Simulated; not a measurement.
# Structure of Ba

Barium (Ba) (space group Im3̄m, No. 229), with a = 5.021 Å. Cell and atoms were relaxed with PBE.

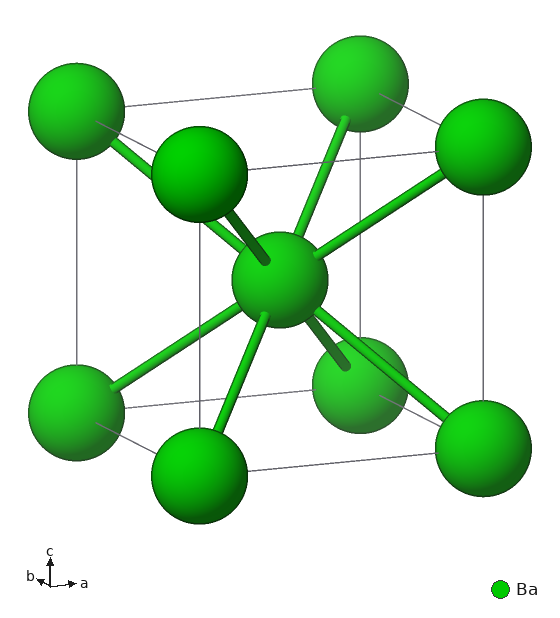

The frame is the conventional cell.

Around each Ba lie eight Ba, at the corners of a regular cube, 4.35 Å away. Six more follow at 5.02 Å.

With 2 formula units in a cell of 126.6 Å³ the density is 3.60 g/cm³.

Run time: 2.2 s on 4 threads of Arm Neoverse V1, shared host (cell relaxation, PBE, Ba, 1 atom, k-mesh 10×10×10, cutoff 420 eV).
